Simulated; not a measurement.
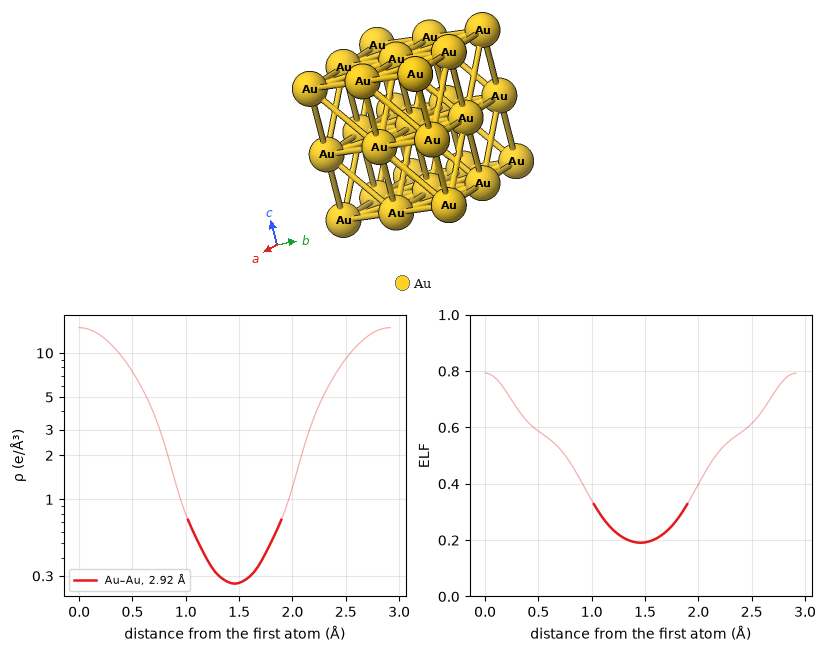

*Au. Valence pseudo-density and ELF along straight lines between neighbouring atoms. Thin, pale parts lie inside the atomic spheres. The structure is drawn too.*

Space group Fm-3m.

Method: DFT r2SCAN, scalar-relativistic, plane waves, PAW.

The density is the valence pseudo-density of a PAW calculation; it isn't the true density close to the nuclei.

**What can be read from the curves?**

Au–Au (2.92 Å): the density is about 0.27 e/Å³ at the midpoint; the ELF is about 0.20 at the midpoint (no shared electron pair shows on this line).

The r2SCAN single point behind this (8 atoms in its input) needed 2.3 min of wall time on one thread of Arm Neoverse V2, with a peak memory of 1.2 GiB. The host was shared, and the program was a development build.
